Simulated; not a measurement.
# Ag: energy and stress against strain

This session takes Ag and sets out to strain the cell along the Voigt pattern (1, 1, 0, 0, 0, 0).

Computed with an electronic-structure code (DFT PBE, scalar-relativistic, plane waves, PAW, unless a step's input says otherwise).

**1. The starting structure**

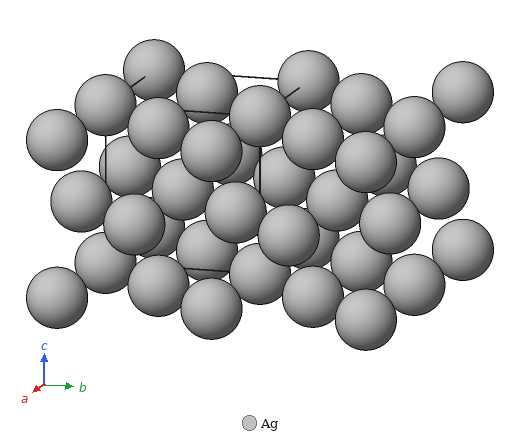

Start, viewed slightly off an axis; silver light grey. 2×2×1 cells are drawn. Atoms on the faces are drawn again on the opposite ones. The cell drawn here is the conventional one.

Structure file:

```
Ag
1.0
     0.00000    2.04310    2.04310
     2.04310    0.00000    2.04310
     2.04310    2.04310    0.00000
Ag
1
Direct
  0.00000 0.00000 0.00000
```

No relaxation comes first: the listed cell is the starting point.

**2. Zero of energy**

The reference gives a free energy of -7590.5463 eV, pressure 4.68 GPa, largest force 0.000 eV/Å and gap on the mesh none (metal). It was computed beforehand with the settings of the runs below.

**3. Next: energy and stress against strain**

The cell is strained by ε times the Voigt pattern (1, 1, 0, 0, 0, 0) (xx, yy, zz, yz, xz, xy; engineering shear), with fractional coordinates fixed (clamped ions). The stress on the pattern is the sum of the stress components weighted by it, tension positive.

**4. At ε = -0.1500**

Input file input.yaml:

```yaml
crystal:
  lattice:
    - [0.0, 1.736635, 2.0431]
    - [1.736635, 0.0, 2.0431]
    - [1.736635, 1.736635, 0.0]
  atoms:
    - { symbol: Ag, position: [0.0, 0.0, 0.0] }
basis:
  ecutwfc: 420
kpoints:
  mp_grid: { grid: [20, 20, 20] }
hamiltonian:
  xc: pbe
scf:
  occupations: { method: gaussian, width: 0.15 }
output:
  forces: true
  stress: true
  eigenvalues: true
```

Command:

```sh
dft run input.yaml --threads 1 --pin off --max-ram 2560MiB --backend cpu --events-out ev --progress --plain --runs-dir out
```

What it wrote:

```text
Warning: RAYON_NUM_THREADS=1 ignored (pool sized by the plan → 1); use --threads N
Engine: dft, x86_64-unknown-linux-gnu
Pseudopotentials: kind: paw
Pseudopotential: Ag, paw, valence charge 19, recommended cutoff 420 eV (normal), Ag.paw
Functional definition: PBE
  parameter kappa = 0.804
  parameter beta = 0.06672455060314922
  exchange = pbe_x(kappa = kappa, mu = beta*pi^2/3)
  correlation = pbe_c(beta = beta)
Crystal: 1 atoms, lattice volume = 12.324 Å³
Basis set: ecut = 420 eV, 239 PW (Γ), exchange–correlation on 36×36×36 points (8 copies of the dense FFT grid, shifted against one another)
Bands: 14, of which v1, the nominal top of the filled ones, is band 10 counted from 1 (9 counted from 0)
Symmetry: 16 space group operations
Space group: I4/mmm (ITA 139), of the structure as read, at distance tolerance 2.3e-5 Å
k-points: 641 of 8000
Non-local potential: Ag, projectors of the file, l = 0: 3, l = 1: 2, l = 2: 2, l = 3: 1
PAW form: soft (Blöchl's): semilocal exchange-correlation on the pseudo side does not see the compensation charge
PAW one-centre angular grid: Ag, 590 points (default); XC on 64 Gauss nodes
Initial density: superposition of atomic densities (neutral atoms: chi_scale 0, normalization atom), corrected by the library's trained network
Initial wavefunctions: pseudopotential atomic-orbital guess
Functional: x = pbe(κ = 0.804, μ = 0.2195149727645171), c = pbe(β = 0.06672455060314922)
SCF iter   1: F=—  HF=-7589.326311 eV  |F-HF|=—  |Δ(HF+E_count)|=         —  Δρ=1.75e-3  dr2=6.89e-5  ethr=1.77e-3  ⟨swp⟩=4.9  Hψ=43087  notcnv=0
preconditioner: auto → none  [metal: Δε(μ)=0.044 eV  Ē_g=20.009 eV  σ=0.150 eV  W_gap=0.17  n_scr=0 (ndim 8)  ℏωp=35.1 eV  f_vac=0.000  D(μ)=0.13/eV (n_scr^D=0)]
SCF iter   2: F=—  HF=-7589.325858 eV  |F-HF|=—  |Δ(HF+E_count)|=   4.53e-4  Δρ=1.11e-3  dr2=6.87e-5  ethr=3.63e-7  ⟨swp⟩=2.3  Hψ=18488  notcnv=0
SCF iter   3: F=—  HF=-7589.325831 eV  |F-HF|=—  |Δ(HF+E_count)|=   2.73e-5  Δρ=6.63e-4  dr2=3.23e-5  ethr=3.61e-7  ⟨swp⟩=2.3  Hψ=14399  notcnv=0
SCF iter   4: F=—  HF=-7589.325825 eV  |F-HF|=—  |Δ(HF+E_count)|=   6.17e-6  Δρ=3.32e-4  dr2=1.08e-5  ethr=1.70e-7  ⟨swp⟩=1.7  Hψ=11071  notcnv=0
SCF iter   5: F=—  HF=-7589.325822 eV  |F-HF|=—  |Δ(HF+E_count)|=   3.20e-6  Δρ=5.92e-5  dr2=3.77e-7  ethr=5.70e-8  ⟨swp⟩=2.6  Hψ=13058  notcnv=0
SCF iter   6: F=-7589.325822 eV  HF=-7589.325822 eV  |F-HF|=2.00e-8  |Δ(HF+E_count)|=   9.11e-8  Δρ=1.52e-5  dr2=2.52e-8  ethr=5.26e-10  ⟨swp⟩=2.9  Hψ=34669  notcnv=0
SCF 1 converged in 6 iterations: F = -7589.325822 eV  dr2 = 2.52e-8
SCF converged after 6 iterations
Free energy (F): -7589.325822 eV
Harris-Foulkes:  -7589.325822 eV  (|F-HF|=2.00e-8)
Internal energy: -7589.324344 eV  (E = F + TS)
E sigma→0 (E₀):  -7589.325083 eV
Entropy (-TS):   -0.001478 eV (-1.478 meV/atom)
Fermi energy:    26.438135 eV
--- Per-component energies (eV) ---
  E_band       = -89.474459
  E_kinetic    = 535.779798
  E_local      = -1680.142996  (includes V_loc(G=0)·N_el)
  E_nonlocal   = 79.334773
  E_hartree    = 813.270003
  E_xc         = -188.543437
  E_vxc        = -239.998886  (∫ρ·V_xc dr)
  E_paw        = -3901.867754  (= ΣΔE_a)
  E_vpaw       = -410.978357  (= ΣTr[D̂ρ^β])
  E_aug_tail   = 0.000314  (compensation charges beyond the density's cutoff)
  E_ewald      = -3247.155045
  E_smearing   = -0.001478  (= −TS)
  E_closure    = -0.000000  (closes the sum)
  Σ components = -7589.325822   (vs F -7589.325822, Δ=0.00e0)
--- Forces (eV/Å), atoms counted from 1 ---
  atom   1  Ag     0.00000000     0.00000000     0.00000000
  max |Σ_I F_I| component: 9.86e-32 eV/Å
--- Stress (GPa, compression-positive) ---
      111.859141       0.000000       0.000000
        0.000000     111.859141       0.000000
        0.000000       0.000000      77.007920
  P = ⅓ Tr σ = 100.2421 GPa (1002.421 kbar)
--- Band table (eV; the first three rows and the last of 641) ---
  k-point 0: bands = ["-66.8819", "-30.1096", "-30.0450", "-30.0450", "15.6947", "18.7082", "20.5332", "20.5482", "20.5482", "22.5424", "42.6673", "44.8130", "49.2088", "49.2088"]
  k-point 1: bands = ["-66.8798", "-30.1141", "-30.0590", "-30.0453", "15.8000", "18.7437", "20.4858", "20.5624", "20.5813", "22.5045", "42.7703", "44.8273", "48.5797", "49.3390"]
  k-point 2: bands = ["-66.8735", "-30.1333", "-30.0936", "-30.0462", "16.1035", "18.8435", "20.3255", "20.6497", "20.6749", "22.4003", "43.0187", "44.6803", "47.5779", "49.7109"]
  k-point 640: bands = ["-66.8135", "-30.5541", "-30.1571", "-30.1571", "17.0205", "17.1716", "23.1888", "23.2987", "23.2987", "25.3543", "32.8944", "40.8211", "40.8211", "49.7184"]
```

Wall time 5.9 s (1 thread of Intel Xeon Platinum 8259CL at 2.50GHz (Skylake/Cascade Lake), shared host); peak memory 0.44 GiB.

**5. At ε = 0.1125**

input.yaml, as its differences from that of step 4:

```diff
@@ -2,5 +2,5 @@
   lattice:
-    - [0.0, 1.736635, 2.0431]
-    - [1.736635, 0.0, 2.0431]
-    - [1.736635, 1.736635, 0.0]
+    - [0.0, 2.27294875, 2.0431]
+    - [2.27294875, 0.0, 2.0431]
+    - [2.27294875, 2.27294875, 0.0]
   atoms:
```

Command:

```sh
dft run input.yaml --threads 1 --pin off --max-ram 2560MiB --backend cpu --events-out ev --progress --plain --runs-dir out
```

What it wrote:

```text
[... 30 lines left out ...]
SCF 1 converged in 6 iterations: F = -7590.433656 eV  dr2 = 6.14e-12
SCF converged after 6 iterations
Free energy (F): -7590.433656 eV
Harris-Foulkes:  -7590.433656 eV  (|F-HF|=1.82e-12)
Internal energy: -7590.430258 eV  (E = F + TS)
E sigma→0 (E₀):  -7590.431957 eV
Entropy (-TS):   -0.003399 eV (-3.399 meV/atom)
Fermi energy:    13.056296 eV
--- Per-component energies (eV) ---
  E_band       = -306.429402
  E_kinetic    = 525.568385
  E_local      = -2521.918960  (includes V_loc(G=0)·N_el)
  E_nonlocal   = 80.749037
  E_hartree    = 1127.407365
  E_xc         = -183.574266
  E_vxc        = -233.087764  (∫ρ·V_xc dr)
  E_paw        = -3902.630630  (= ΣΔE_a)
  E_vpaw       = -412.555293  (= ΣTr[D̂ρ^β])
  E_aug_tail   = 0.000305  (compensation charges beyond the density's cutoff)
  E_ewald      = -2716.031492
  E_smearing   = -0.003399  (= −TS)
  E_closure    = -0.000000  (closes the sum)
  Σ components = -7590.433656   (vs F -7590.433656, Δ=0.00e0)
--- Forces (eV/Å), atoms counted from 1 ---
  atom   1  Ag    -0.00000000     0.00000000    -0.00000000
  max |Σ_I F_I| component: 4.93e-32 eV/Å
--- Stress (GPa, compression-positive) ---
       -9.574912       0.000000       0.000000
        0.000000      -9.574912       0.000000
        0.000000       0.000000      -8.539326
  P = ⅓ Tr σ = -9.2297 GPa (-92.297 kbar)
--- Band table (eV; the first three rows and the last of 641) ---
  k-point 0: bands = ["-78.4515", "-41.8962", "-41.8956", "-41.8956", "6.6804", "8.7721", "8.7721", "9.1984", "9.3562", "9.7898", "28.5071", "30.5483", "30.5483", "31.1959"]
  k-point 1: bands = ["-78.4514", "-41.8976", "-41.8960", "-41.8960", "6.7470", "8.7737", "8.7875", "9.1992", "9.3560", "9.7808", "28.4533", "30.0408", "30.5294", "31.0075"]
  k-point 2: bands = ["-78.4510", "-41.9026", "-41.8972", "-41.8964", "6.9415", "8.7783", "8.8258", "9.2055", "9.3632", "9.7574", "27.8531", "29.1969", "30.4605", "30.9013"]
  k-point 640: bands = ["-78.4419", "-41.9650", "-41.9328", "-41.9328", "7.8047", "7.8750", "10.1341", "10.3095", "10.3095", "15.9330", "19.8460", "21.5264", "21.5264", "26.5054"]
```

Run time: 8.1 s. Hardware: 1 thread of Intel Xeon Platinum 8259CL at 2.50GHz (Skylake/Cascade Lake), shared host; peak memory 0.5 GiB.

**6. Point ε = -0.0750**

input.yaml, as its differences from that of step 5:

```diff
@@ -2,5 +2,5 @@
   lattice:
-    - [0.0, 2.27294875, 2.0431]
-    - [2.27294875, 0.0, 2.0431]
-    - [2.27294875, 2.27294875, 0.0]
+    - [0.0, 1.8898675, 2.0431]
+    - [1.8898675, 0.0, 2.0431]
+    - [1.8898675, 1.8898675, 0.0]
   atoms:
```

Command:

```sh
dft run input.yaml --threads 1 --pin off --max-ram 2560MiB --backend cpu --events-out ev --progress --plain --runs-dir out
```

What it wrote:

```text
[... 28 lines left out ...]
SCF 1 converged in 6 iterations: F = -7590.276943 eV  dr2 = 7.25e-10
SCF converged after 6 iterations
Free energy (F): -7590.276943 eV
Harris-Foulkes:  -7590.276943 eV  (|F-HF|=5.55e-10)
Internal energy: -7590.274281 eV  (E = F + TS)
E sigma→0 (E₀):  -7590.275612 eV
Entropy (-TS):   -0.002662 eV (-2.662 meV/atom)
Fermi energy:    21.300217 eV
--- Per-component energies (eV) ---
  E_band       = -170.532162
  E_kinetic    = 530.508533
  E_local      = -1948.652828  (includes V_loc(G=0)·N_el)
  E_nonlocal   = 79.392930
  E_hartree    = 908.119681
  E_xc         = -186.560469
  E_vxc        = -237.254189  (∫ρ·V_xc dr)
  E_paw        = -3901.614103  (= ΣΔE_a)
  E_vpaw       = -410.764666  (= ΣTr[D̂ρ^β])
  E_aug_tail   = 0.000307  (compensation charges beyond the density's cutoff)
  E_ewald      = -3071.468330
  E_smearing   = -0.002662  (= −TS)
  E_closure    = -0.000000  (closes the sum)
  Σ components = -7590.276943   (vs F -7590.276943, Δ=0.00e0)
--- Forces (eV/Å), atoms counted from 1 ---
  atom   1  Ag    -0.00000000     0.00000000     0.00000000
  max |Σ_I F_I| component: 9.86e-32 eV/Å
--- Stress (GPa, compression-positive) ---
       35.375186       0.000000       0.000000
        0.000000      35.375186       0.000000
        0.000000       0.000000      28.330763
  P = ⅓ Tr σ = 33.0270 GPa (330.270 kbar)
--- Band table (eV; the first three rows and the last of 641) ---
  k-point 0: bands = ["-71.2092", "-34.5393", "-34.5280", "-34.5280", "12.2145", "15.3614", "16.0192", "16.0192", "16.7725", "17.4730", "37.3935", "40.7162", "42.3091", "42.3091"]
  k-point 1: bands = ["-71.2083", "-34.5429", "-34.5335", "-34.5286", "12.3044", "15.3794", "16.0029", "16.0465", "16.7687", "17.4536", "37.4564", "40.5634", "41.8692", "42.3868"]
  k-point 2: bands = ["-71.2056", "-34.5613", "-34.5414", "-34.5305", "12.5655", "15.4228", "15.9637", "16.1219", "16.7714", "17.4029", "37.5545", "39.6452", "41.6270", "42.6062"]
  k-point 640: bands = ["-71.1693", "-34.8039", "-34.6138", "-34.6138", "13.6211", "13.8016", "18.1947", "18.4249", "18.4249", "21.7117", "27.9114", "33.6800", "33.6800", "41.2073"]
```

It took 6.2 s on 1 thread of Intel Xeon Platinum 8259CL at 2.50GHz (Skylake/Cascade Lake), shared host; peak memory 0.46 GiB.

**7. Point ε = 0.0375**

input.yaml, as its differences from that of step 6:

```diff
@@ -2,5 +2,5 @@
   lattice:
-    - [0.0, 1.8898675, 2.0431]
-    - [1.8898675, 0.0, 2.0431]
-    - [1.8898675, 1.8898675, 0.0]
+    - [0.0, 2.11971625, 2.0431]
+    - [2.11971625, 0.0, 2.0431]
+    - [2.11971625, 2.11971625, 0.0]
   atoms:
@@ -19 +19,5 @@
   eigenvalues: true
+  write_density: true
+  write_potential: true
+  elf: true
+  volumetric_format: npy
```

Command:

```sh
dft run input.yaml --threads 1 --pin off --max-ram 2560MiB --backend cpu --events-out ev --progress --plain --runs-dir out
```

What it wrote:

```text
Warning: RAYON_NUM_THREADS=1 ignored (pool sized by the plan → 1); use --threads N
[... 8 set-up lines as earlier in the session ...]
Crystal: 1 atoms, lattice volume = 18.360 Å³
Basis set: ecut = 420 eV, 339 PW (Γ), exchange–correlation on 40×40×48 points (8 copies of the dense FFT grid, shifted against one another)
Bands: 14, of which v1, the nominal top of the filled ones, is band 10 counted from 1 (9 counted from 0)
[... 1 set-up line as earlier in the session ...]
Space group: I4/mmm (ITA 139), of the structure as read, at distance tolerance 2.6e-5 Å
k-points: 641 of 8000
[... 6 set-up lines as earlier in the session ...]
SCF iter   1: F=—  HF=-7590.551304 eV  |F-HF|=—  |Δ(HF+E_count)|=         —  Δρ=8.04e-4  dr2=3.15e-5  ethr=1.77e-3  ⟨swp⟩=4.6  Hψ=43629  notcnv=0
preconditioner: auto → none  [metal: Δε(μ)=0.013 eV  Ē_g=15.532 eV  σ=0.150 eV  W_gap=0.05  n_scr=8 (ndim 8)  ℏωp=28.7 eV  f_vac=0.000  D(μ)=0.21/eV (n_scr^D=0)  sad-step TF]
SCF iter   2: F=—  HF=-7590.551509 eV  |F-HF|=—  |Δ(HF+E_count)|=   2.05e-4  Δρ=4.15e-4  dr2=5.99e-6  ethr=1.66e-7  ⟨swp⟩=2.1  Hψ=20174  notcnv=0
SCF iter   3: F=—  HF=-7590.551542 eV  |F-HF|=—  |Δ(HF+E_count)|=   3.33e-5  Δρ=1.02e-4  dr2=7.31e-7  ethr=3.15e-8  ⟨swp⟩=2.0  Hψ=12247  notcnv=0
iter 4 did not close the SCF: its close was put off for the readings that it lacked (scf_convergence_deferred on its scf_iter line)
SCF iter   4: F=-7590.551544 eV  HF=-7590.551544 eV  |F-HF|=1.70e-8  |Δ(HF+E_count)|=   1.58e-6  Δρ=1.94e-5  dr2=4.49e-8  ethr=3.85e-9  ⟨swp⟩=2.0  Hψ=12263  notcnv=0
iter 5 did not close the SCF: its close was put off for the readings that it lacked (scf_convergence_deferred on its scf_iter line)
SCF iter   5: F=-7590.551544 eV  HF=-7590.551544 eV  |F-HF|=9.46e-11  |Δ(HF+E_count)|=   4.68e-9  Δρ=3.19e-6  dr2=1.07e-9  ethr=2.37e-10  ⟨swp⟩=2.8  Hψ=14678  notcnv=0
SCF iter   6: F=-7590.551544 eV  HF=-7590.551544 eV  |F-HF|=0.00e0  |Δ(HF+E_count)|=  5.40e-10  Δρ=2.66e-7  dr2=6.70e-12  ethr=5.65e-12  ⟨swp⟩=4.7  Hψ=44282  notcnv=0
SCF 1 converged in 6 iterations: F = -7590.551544 eV  dr2 = 6.70e-12
SCF converged after 6 iterations
Free energy (F): -7590.551544 eV
Harris-Foulkes:  -7590.551544 eV  (|F-HF|=0.00e0)
Internal energy: -7590.549202 eV  (E = F + TS)
E sigma→0 (E₀):  -7590.550373 eV
Entropy (-TS):   -0.002342 eV (-2.342 meV/atom)
Fermi energy:    15.760832 eV
--- Per-component energies (eV) ---
  E_band       = -260.918071
  E_kinetic    = 526.650268
  E_local      = -2308.687865  (includes V_loc(G=0)·N_el)
  E_nonlocal   = 80.157187
  E_hartree    = 1043.516900
  E_xc         = -184.503517
  E_vxc        = -234.390453  (∫ρ·V_xc dr)
  E_paw        = -3902.109108  (= ΣΔE_a)
  E_vpaw       = -411.681178  (= ΣTr[D̂ρ^β])
  E_aug_tail   = 0.000318  (compensation charges beyond the density's cutoff)
  E_ewald      = -2845.573384
  E_smearing   = -0.002342  (= −TS)
  E_closure    = -0.000000  (closes the sum)
  Σ components = -7590.551544   (vs F -7590.551544, Δ=0.00e0)
--- Forces (eV/Å), atoms counted from 1 ---
  atom   1  Ag     0.00000000     0.00000000    -0.00000000
  max |Σ_I F_I| component: 4.93e-32 eV/Å
--- Stress (GPa, compression-positive) ---
       -2.761603       0.000000       0.000000
        0.000000      -2.761603       0.000000
        0.000000       0.000000      -1.711258
  P = ⅓ Tr σ = -2.4115 GPa (-24.115 kbar)
--- Band table (eV; the first three rows and the last of 641) ---
  k-point 0: bands = ["-76.0328", "-39.4464", "-39.4464", "-39.4452", "8.4935", "11.1519", "11.1519", "11.3502", "12.0184", "12.2240", "31.4918", "34.5025", "34.5025", "34.8982"]
  k-point 1: bands = ["-76.0325", "-39.4491", "-39.4469", "-39.4459", "8.5676", "11.1487", "11.1716", "11.3567", "12.0133", "12.2146", "31.4914", "33.9251", "34.5195", "34.8045"]
  k-point 2: bands = ["-76.0316", "-39.4577", "-39.4486", "-39.4471", "8.7838", "11.1326", "11.2235", "11.3862", "12.0052", "12.1918", "31.2562", "32.7474", "34.5571", "34.8118"]
  k-point 640: bands = ["-76.0156", "-39.5641", "-39.4997", "-39.4997", "9.7808", "9.8979", "12.7952", "13.0209", "13.0209", "17.8195", "22.5189", "25.6074", "25.6074", "31.6058"]
```

It took 10 s on 1 thread of Intel Xeon Platinum 8259CL at 2.50GHz (Skylake/Cascade Lake), shared host; peak memory 0.47 GiB.

Axes a, b and c in the maps are those of this run's conventional cell (a, b, c = 2.998, 2.998, 4.086 Å).

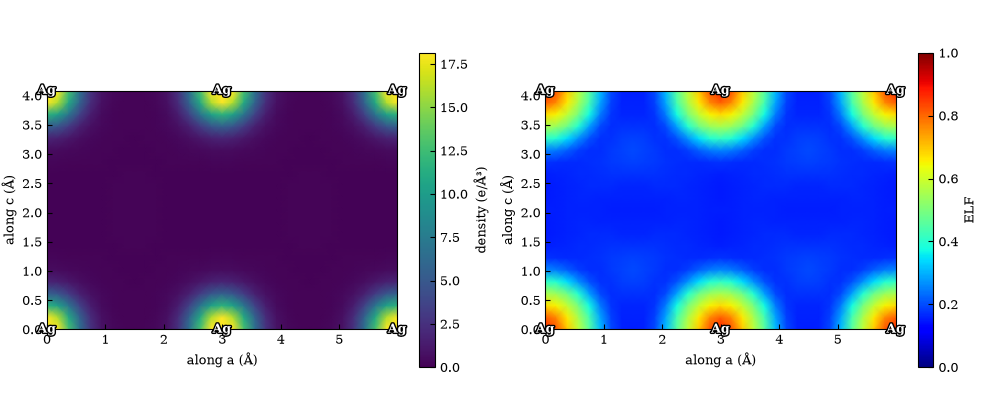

Density (left) and ELF (right) in a lattice plane of the grid's cell (edges 3.00 and 4.09 Å, at 0.000 of the third edge), which holds Ag. Only atoms in the plane are labelled; the density scale stops at 18.15 e/Å³. Both are smooth fields of the valence electrons: close to the nuclei they are not physical.

**8. ε = 0.1500**

Input file input.yaml:

```yaml
crystal:
  lattice:
    - [0.0, 2.349565, 2.0431]
    - [2.349565, 0.0, 2.0431]
    - [2.349565, 2.349565, 0.0]
  atoms:
    - { symbol: Ag, position: [0.0, 0.0, 0.0] }
basis:
  ecutwfc: 420
kpoints:
  mp_grid: { grid: [20, 20, 20] }
hamiltonian:
  xc: pbe
scf:
  occupations: { method: gaussian, width: 0.15 }
output:
  forces: true
  stress: true
  eigenvalues: true
```

Command:

```sh
dft run input.yaml --threads 1 --pin off --max-ram 2560MiB --backend cpu --events-out ev --progress --plain --runs-dir out
```

What it wrote:

```text
[... 29 lines left out ...]
SCF 1 converged in 6 iterations: F = -7590.340676 eV  dr2 = 1.51e-11
SCF converged after 6 iterations
Free energy (F): -7590.340676 eV
Harris-Foulkes:  -7590.340676 eV  (|F-HF|=6.37e-12)
Internal energy: -7590.337359 eV  (E = F + TS)
E sigma→0 (E₀):  -7590.339018 eV
Entropy (-TS):   -0.003316 eV (-3.316 meV/atom)
Fermi energy:    11.909000 eV
--- Per-component energies (eV) ---
  E_band       = -325.929830
  E_kinetic    = 525.265647
  E_local      = -2621.166170  (includes V_loc(G=0)·N_el)
  E_nonlocal   = 81.024661
  E_hartree    = 1167.247925
  E_xc         = -183.203523
  E_vxc        = -232.566006  (∫ρ·V_xc dr)
  E_paw        = -3902.890943  (= ΣΔE_a)
  E_vpaw       = -412.984378  (= ΣTr[D̂ρ^β])
  E_aug_tail   = 0.000310  (compensation charges beyond the density's cutoff)
  E_ewald      = -2656.615266
  E_smearing   = -0.003316  (= −TS)
  E_closure    = 0.000000  (closes the sum)
  Σ components = -7590.340676   (vs F -7590.340676, Δ=0.00e0)
--- Forces (eV/Å), atoms counted from 1 ---
  atom   1  Ag    -0.00000000    -0.00000000     0.00000000
  max |Σ_I F_I| component: 4.93e-32 eV/Å
--- Stress (GPa, compression-positive) ---
      -10.868862       0.000000       0.000000
        0.000000     -10.868862       0.000000
        0.000000       0.000000     -10.088449
  P = ⅓ Tr σ = -10.6087 GPa (-106.087 kbar)
--- Band table (eV; the first three rows and the last of 641) ---
  k-point 0: bands = ["-79.4856", "-42.9422", "-42.9406", "-42.9406", "5.9184", "7.7661", "7.7661", "8.2348", "8.2466", "8.7203", "27.2283", "28.8601", "28.8601", "29.4640"]
  k-point 1: bands = ["-79.4855", "-42.9431", "-42.9411", "-42.9410", "5.9819", "7.7688", "7.7797", "8.2363", "8.2456", "8.7120", "27.1394", "28.3692", "28.8225", "29.2676"]
  k-point 2: bands = ["-79.4852", "-42.9466", "-42.9420", "-42.9416", "6.1672", "7.7776", "7.8116", "8.2459", "8.2489", "8.6903", "26.3225", "27.7060", "28.7002", "29.1537"]
  k-point 640: bands = ["-79.4784", "-42.9943", "-42.9714", "-42.9714", "6.9459", "6.9968", "9.0041", "9.1510", "9.1510", "15.1437", "18.6933", "19.7882", "19.7882", "24.3321"]
```

Wall time 8.8 s (1 thread of Intel Xeon Platinum 8259CL at 2.50GHz (Skylake/Cascade Lake), shared host); peak memory 0.5 GiB.

(Continued in part 2 of 2.)
